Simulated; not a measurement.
# Charge state 0 of In_Si in SiC (P6_3mc), part 2 of 2

One charge state (0) of a substitutional impurity in SiC (P6_3mc), run in a cell of 108 host atoms with 1 Si taken out and 1 In put in.

Plane-wave PAW DFT, r2SCAN; relaxation and single points of a defect supercell.

So far: The structure; Relaxing the atoms, r2SCAN.

### Step 2. Relaxing the atoms, r2SCAN (continued)

Level of this step: plane-wave PAW DFT, r2SCAN; relaxation of all atoms of a defect supercell; PAW set soft_1.

Step by step:

| step | energy less that of the first step (eV) | largest force component (eV/Å) |
| --- | --- | --- |
| 1 | 0.0000 | 7.1533 |
| 2 | -5.1004 | 1.5988 |
| 3 | -5.9462 | 1.7843 |
| 4 | -6.1487 | 0.5134 |
| 5 | -6.1775 | 0.0557 |
| 6 | -6.1780 | 0.0084 |

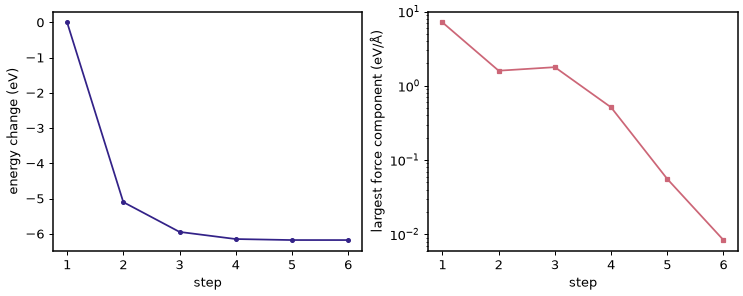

Energy and largest force along the relaxation.

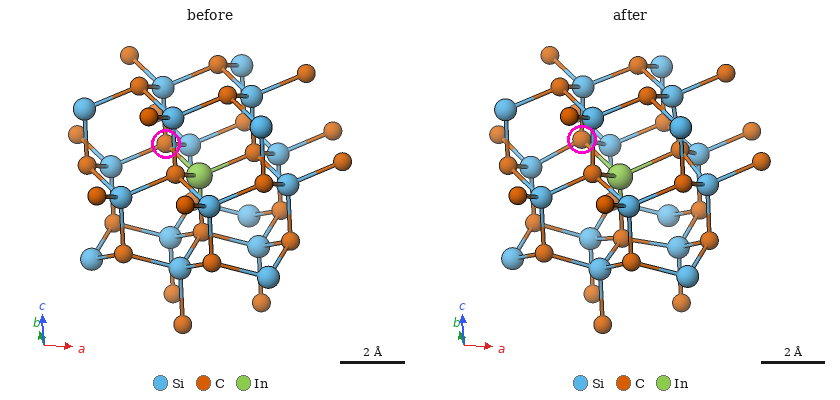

Before and after: the atoms that start within 5 Å of the centre. C71, which moves most, is ringed if it is among them.

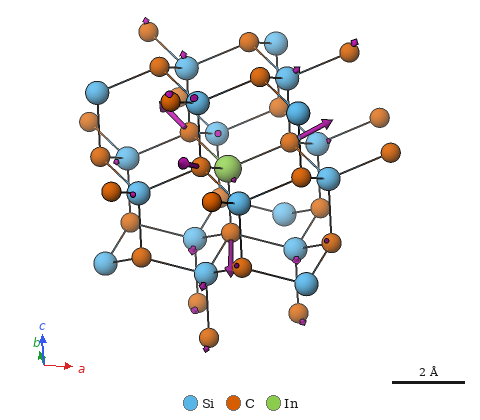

Displacements in the relaxation from the typed sites near the centre, exaggerated, the mean shift taken out; the longest in the cell stands for 0.26 Å.

The atoms that moved most (Å, from the sites as typed, ahead of the random displacement, the mean shift of all atoms taken out):

| atom | dx | dy | dz | length |
| --- | --- | --- | --- | --- |
| C71 | -0.210 | 0.122 | 0.095 | 0.261 |
| C104 | -0.018 | 0.011 | -0.229 | 0.230 |
| C107 | 0.171 | 0.120 | 0.090 | 0.227 |
| C59 | -0.018 | -0.205 | 0.089 | 0.224 |
| Si62 | -0.017 | 0.011 | -0.056 | 0.059 |
| Si50 | -0.014 | -0.003 | -0.051 | 0.053 |
| Si98 | -0.004 | 0.014 | -0.051 | 0.053 |
| C33 | 0.023 | 0.006 | 0.043 | 0.049 |

The largest force component ends at 0.0084 eV/Å, within the tolerance of 0.02 eV/Å. The energy fell by 6.18 eV, counted from the randomly displaced start.

Neighbours of In101 at the end:

| atom | distance (Å) |
| --- | --- |
| C104 | 2.101 |
| C59 | 2.109 |
| C107 | 2.111 |
| C71 | 2.173 |
| Si29 | 3.071 |
| Si89 | 3.071 |
| Si98 | 3.103 |
| Si5 | 3.103 |
| Si50 | 3.103 |
| Si53 | 3.104 |
| Si65 | 3.127 |
| Si77 | 3.127 |
| Si62 | 3.134 |
| Si99 | 3.141 |
| Si51 | 3.142 |
| Si63 | 3.159 |

### Step 3. Levels and charges at this geometry

Defect states can disperse in a cell of this size, so the energy is taken again at a 2×2×2 shifted mesh, on the relaxed structure. This run also reports how far each state near the gap is spread, and the spin density at the nuclei.

The sampling is now a 2×2×2 shifted mesh.

Contents of q0_M1.point/input.yaml:

```yaml
crystal:
  checkpoint: "../q0_M1.relax.run"
  host: checkpoint
basis:
  ecutwfc: 500
  xc_grid: 2
hamiltonian:
  xc: r2scan
  pseudopotentials: { kind: paw, paw: { folder: soft_1 } }
kpoints:
  mp_grid: { grid: [2, 2, 2], shift: [0.5, 0.5, 0.5] }
magnetization:
  spin_polarized: true
  initial_magnetization: 1
  spin_locking: { lock_magnetization: hard }
scf:
  occupations: { method: fermi_dirac, width: 0.01 }
  max_iter: 100
output:
  forces: true
  eigenvalues: true
  charged_corrections:
    epsilon: [7.09, 7.09, 7.35]
    static_epsilon: [10.43, 10.43, 10.95]
    defect_position: [0.666667, 0.666667, 0.499722]
  eigenstates: { localisation: true }
  populations: true
  efg: {}
checkpoint:
  read: "../q0_M1.relax.run"
  write: "../q0_M1.point.run"
  compress: false
  write_wavefunctions: false
  write_every: 100000
```

Launch:

```console
> dft run input.yaml --threads 4 --pin off --max-ram 15073MiB --backend cpu --events-out ev --progress --plain --runs-dir out
```

Numbers of over 12 decimals in the logs are rounded to 6 here.

What it wrote:

```text
[...]
crystal.checkpoint: the structure is that of <dir>, a `relax` run, at its step 6: its result, under r2scan at a charge of 0 e; 108 atoms read, 0 with a starting moment; crystal.structure_sha256 for this input is
In: output.efg is read without spin–orbit coupling, which moves field gradients at and beside such atoms by some per cent and up to a factor of two; PAW files take it under magnetization.noncollinear and magnetization.spin_orbit
[...]
Crystal: 108 atoms, lattice volume = 1116.095 Å³
Basis set: ecut = 500 eV, 28399 PW (Γ), exchange–correlation on 144×144×240 points (8 copies of the dense FFT grid, shifted against one another)
Bands: 329, of which v1, the nominal top of the filled ones, is band 221 counted from 1 (220 counted from 0)
Symmetry: 1 space group operations
[...]
k-points: 4 of 8 (time reversal used)
[...]
Stability of the state it starts from, as read at its close in the collinear treatment: not read, because the mixer in use, unlike msr1, does not test its closes by its own steps (another_mixer); its run was given moments
Starting moments: Σ|m| = 1 μB on 108 of 108 sites; this step starts from the density that it was given
[...]
SCF iter  13: F=-53100.076325 eV  HF=-53100.076325 eV  |F-HF|=1.77e-9  |Δ(HF+E_count)|=   9.00e-9  Δρ=4.65e-7 (↑4.07e-7 ↓4.65e-7)  dr2=5.62e-9  dr2_τ=6.38e-11  dr2_m=4.01e-10  M=1.000 μB ∫|m|=1.135 μB  ethr=7.34e-12  ⟨swp⟩=3.8  Hψ=6155  notcnv=0
SCF 1 converged in 13 iterations: F = -53100.076325 eV  dr2 = 5.62e-9
[...]
this state was not tested for a lower state beside it, because the mixer in use, unlike msr1, does not test its closes by its own steps (another_mixer; see scf.mixing.algorithm and scf.lower_state_search)
SCF converged after 13 iterations
Magnetization: 1.0000 μB (221.0000 up, 220.0000 down)
Absolute magnetization: 1.1389 μB (∫|ρ↑−ρ↓|, with the PAW one-centre terms)
[...]
Per-site moments (μB) at R_I (Å): [(-6.934556960089134e-5, 0.776189), (-2.5686248638191915e-5, 0.776747), (-0.000709595, 0.777418), [... 105 left out ...]
Free energy (F): -53100.076325 eV
[...]
Internal energy: -53100.075884 eV  (E = F + TS)
E sigma→0 (E₀):  -53100.076104 eV
Entropy (-TS):   -0.000440 eV (-0.004 meV/atom)
Fermi energy:    9.706584 (↑ 10.873956, ↓ 9.706583) eV
[...]
--- Forces (eV/Å), atoms counted from 1 ---
  atom   1  Si     0.04568408    -0.02839362     0.03764539
  atom   2  Si     0.00476404    -0.00374236    -0.01356714
  [... 2 atoms left out ...]
  atom   5  Si    -0.40804667     0.20342506    -0.23730469
  [... 23 atoms left out ...]
  atom  29  Si     0.15644571     0.12253772     0.06131571
  [... 23 atoms left out ...]
  atom  53  Si    -0.38483851     0.24756126    -0.23951605
  [... 5 atoms left out ...]
  atom  59  C      0.41947826    -0.21212449     0.15950136
  [... 5 atoms left out ...]
  atom  65  Si     0.17329293     0.43507759     0.27817955
  [... 5 atoms left out ...]
  atom  71  C      0.40888298    -0.23684249    -0.18875223
  [... 17 atoms left out ...]
  atom  89  Si    -0.01003143    -0.17686080     0.05114203
  [... 11 atoms left out ...]
  atom 101  In    -0.64418788     0.37223115     0.01940534
  [... 2 atoms left out ...]
  atom 104  C      0.12392459    -0.07612476    -0.11272362
  [... 2 atoms left out ...]
  atom 107  C      0.38019494    -0.26969759     0.14598925
  [... 1 atom left out ...]
  max |Σ_I F_I| component: 5.26e-2 eV/Å
--- PAW observables at the nuclei: V_zz in 10²¹ V/m², potentials from the cell's mean, atoms counted from 1 ---
  [... 8 lines on atoms farther from the defect left out ...]
  atom   5  Si V_zz =    -1.124573   η = 0.4791   by run symmetry: allowed
            electrostatic potential = -1361.757073 V   contact ρ = 12850.777675 e/Å³   contact ρ_s (e/Å³): all electrons -0.113386, valence -0.106960
  [... 46 lines on atoms farther from the defect left out ...]
  atom  29  Si V_zz =    -0.943596   η = 0.2230   by run symmetry: allowed
[...]
atom  53  Si V_zz =    -1.127928   η = 0.4884   by run symmetry: allowed
[...]
atom  59  C  V_zz =    +1.035360   η = 0.1449   by run symmetry: allowed
[...]
atom  65  Si V_zz =    -0.992095   η = 0.4644   by run symmetry: allowed
[...]
atom  71  C  V_zz =    +1.256355   η = 0.1066   by run symmetry: allowed
[...]
atom  89  Si V_zz =    -0.936329   η = 0.3085   by run symmetry: allowed
[...]
atom 101  In V_zz =   -10.058580   η = 0.4052   by run symmetry: allowed
[...]
atom 104  C  V_zz =    -0.145586   η = 0.0342   by run symmetry: allowed
[...]
atom 107  C  V_zz =    +1.097644   η = 0.1377   by run symmetry: allowed
[...]
--- Band table (eV; the first three rows and the last of 8) ---
[...]
[... further k-points left out ...]
--- Löwdin populations: 108 sites ---
  site symbol       q [e]    m [muB]
     0     Si      2.9318    -0.0005
     1     Si      2.9349    -0.0006
  [... 2 atoms left out ...]
     4     Si      2.9326    -0.0093
  [... 23 atoms left out ...]
    28     Si      2.9431    -0.0067
  [... 23 atoms left out ...]
    52     Si      2.9326    -0.0089
  [... 5 atoms left out ...]
    58      C      4.9666     0.1615
  [... 5 atoms left out ...]
    64     Si      2.9395    -0.0082
  [... 5 atoms left out ...]
    70      C      4.9408     0.1951
  [... 17 atoms left out ...]
    88     Si      2.9427    -0.0064
  [... 11 atoms left out ...]
   100     In     12.2228     0.0515
  [... 2 atoms left out ...]
   103      C      5.0078     0.0272
  [... 2 atoms left out ...]
   106      C      4.9638     0.1685
  [... 1 atom left out ...]
  spilling = 0.009955 (of n_electrons = 441.000000)
```

Run time: 11 min. Hardware: 4 threads of Arm Neoverse V1, shared host; peak memory 9.4 GiB; 41 min of CPU time.

The column dr2 measures how far the density is from self-consistency, as an energy; F and HF (Harris–Foulkes) agree once it is small.

Under r2SCAN at a 2×2×2 shifted mesh the largest force component on this structure is 0.64 eV/Å, so it isn't at rest in these settings.

States next to the filling edge at the first k-point, on the run's own zero (eigenstates.tsv). The participation number counts the atoms that a state is spread over, of 108; bands count from 0.

| spin | band | energy (eV) | occupation | participation | largest share on | share |
| --- | --- | --- | --- | --- | --- | --- |
| down | 214 | 8.874 | 1.00 | 69.4 | C59 | 0.04 |
| down | 215 | 8.916 | 1.00 | 58.1 | C20 | 0.04 |
| down | 216 | 9.039 | 1.00 | 68.5 | C91 | 0.03 |
| down | 217 | 9.088 | 1.00 | 75.8 | C107 | 0.03 |
| down | 218 | 9.194 | 1.00 | 47.9 | C107 | 0.08 |
| down | 219 | 9.429 | 1.00 | 22.9 | C104 | 0.15 |
| down | 220 | 9.756 | 0.01 | 10.8 | C71 | 0.25 |
| down | 221 | 12.390 | 0.00 | 96.7 | Si16 | 0.02 |
| down | 222 | 12.428 | 0.00 | 95.8 | Si100 | 0.02 |
| down | 223 | 12.681 | 0.00 | 95.7 | Si3 | 0.02 |
| down | 224 | 12.706 | 0.00 | 89.0 | Si15 | 0.02 |
| up | 215 | 8.887 | 1.00 | 61.4 | C56 | 0.04 |
| up | 216 | 8.998 | 1.00 | 64.6 | C71 | 0.04 |
| up | 217 | 9.051 | 1.00 | 74.1 | C43 | 0.03 |
| up | 218 | 9.143 | 1.00 | 63.1 | C107 | 0.05 |
| up | 219 | 9.354 | 1.00 | 28.8 | C104 | 0.11 |
| up | 220 | 9.475 | 1.00 | 19.0 | C71 | 0.17 |
| up | 221 | 12.382 | 0.00 | 98.0 | Si16 | 0.02 |
| up | 222 | 12.421 | 0.00 | 96.9 | Si100 | 0.02 |
| up | 223 | 12.673 | 0.00 | 96.2 | Si3 | 0.02 |
| up | 224 | 12.697 | 0.00 | 90.7 | Si15 | 0.02 |
| up | 225 | 12.970 | 0.00 | 104.4 | Si4 | 0.01 |

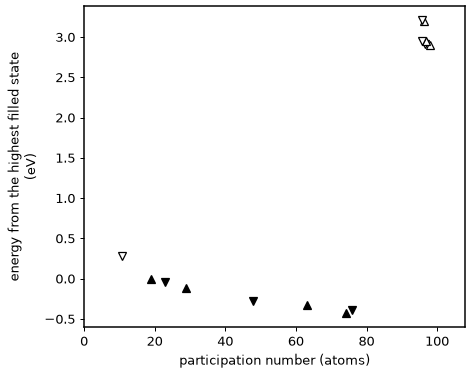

States next to the filling edge at the first k-point: energy against spread. Filled marks are occupied, open marks empty; triangles up and down are the spins.

Under r2SCAN at the first k-point of a 2×2×2 shifted mesh, the highest filled state is spin up, spread over 19 of 108 atoms, and the lowest empty one, 0.28 eV above it, is spin down, spread over 11 of 108 atoms.

Valence electrons by atom (Löwdin), nearest atoms first, with the excess over far atoms of the same element, which can also hold differences between inequivalent host sites (the log counts sites from 0):

| atom | distance from the centre (Å) | electrons | excess |
| --- | --- | --- | --- |
| In101 | 0.03 | 12.223 | - |
| C59 | 2.11 | 4.967 | -0.011 |
| C107 | 2.11 | 4.964 | -0.014 |
| C104 | 2.12 | 5.008 | 0.030 |
| C71 | 2.15 | 4.941 | -0.037 |
| Si89 | 3.08 | 2.943 | 0.002 |
| Si29 | 3.09 | 2.943 | 0.003 |
| Si53 | 3.10 | 2.933 | -0.008 |

The largest moments in the atoms' spheres: C71 0.11, C107 0.10, C59 0.09, C11 0.06, C35 0.05, C47 0.05 μB.

Contact couplings A = (2/3) μ0 ge μB gN μN ρs / (2S h), for each element's most abundant magnetic isotope:

| atom | isotope | distance from the centre (Å) | contact spin density (e/Å³) | A (MHz) |
| --- | --- | --- | --- | --- |
| In101 | 115In | 0.03 | -1.60 | -234.0 |
| C71 | 13C | 2.15 | 0.129 | 21.5 |
| C107 | 13C | 2.11 | 0.113 | 18.9 |
| C59 | 13C | 2.11 | 0.107 | 17.8 |
| Si5 | 29Si | 3.11 | -0.113 | 14.9 |
| Si53 | 29Si | 3.10 | -0.110 | 14.5 |
| Si63 | 29Si | 3.13 | -0.0997 | 13.1 |
| Si41 | 29Si | 5.32 | -0.0955 | 12.6 |
| Si65 | 29Si | 3.11 | -0.0897 | 11.8 |
| Si77 | 29Si | 3.11 | -0.0897 | 11.8 |

From the caveats of place-levels on the r2SCAN run of this state at a 2×2×2 shifted mesh, each cut to its opening words:

- charge 0 (1 μB): flagged: stability check not made

### Step 4. What came out

| Quantity | Value |
| --- | --- |
| charge | 0 |
| total moment | 1.00 μB, locked in the input |
| energy gained in the first finished relaxation of this state as set up | 6.18 eV, from the randomly displaced start |
| largest displacement from the ideal sites | 0.26 Å |
| neighbours of In101 | C 2.10, C 2.11, C 2.11, C 2.17, Si 3.07, Si 3.07, Si 3.10, Si 3.10, Si 3.10, Si 3.10, Si 3.13, Si 3.13 Å |
| move of In101 off its site | 0.03 Å |
| highest filled state at the first k-point | spin up, spread over 19 of 108 atoms |
| lowest empty state at the first k-point | 0.28 eV above it, spin down, spread over 11 of 108 atoms |
| largest moment in an atom's sphere | 0.11 μB on C71 |

**Reading.** At charge 0 the cell relaxes by 6.18 eV from its start (a figure that depends in part on that start) in its first finished relaxation; after the last one (r2SCAN) atoms stand up to 0.26 Å from the ideal sites; at the first k-point the highest filled state is spread over 19 of 108 atoms and the lowest empty one lies 0.28 eV above it. place-levels (r2SCAN) holds charge 0 at 1 μB, and puts (+1/0) at -0.03 eV (with band filling) and (0/−1) at 0.32 eV above the valence top, with a gap of 2.37 eV. The energy fell by 6.178 eV from the randomly displaced start; against the sites as typed, C71 ends farthest off, by 0.26 Å, once the mean shift is taken out. What this leaves open: r2SCAN makes the gap too small and tends to spread out bound carriers; spin–orbit coupling, which can matter with heavy atoms, is left out; force components of up to 0.64 eV/Å remain in a run at the final settings.

[Logs are printed without paths, hosts, clocks, repeated set-up lines and the standing remarks that a program may print on its own settings, such as how far it seeks lower states.]

[Hosts, paths, dates, database ids (printed as entryN), source tags and the programs' standing remarks are cut or masked in the printed files.]

[A defect's name tells the site on which it was built; relaxed atoms can leave that site.]

[For some hosts the program warned that the k-mesh of the response run may be too coarse for force constants and the static dielectric constant; such warnings are not shown here.]
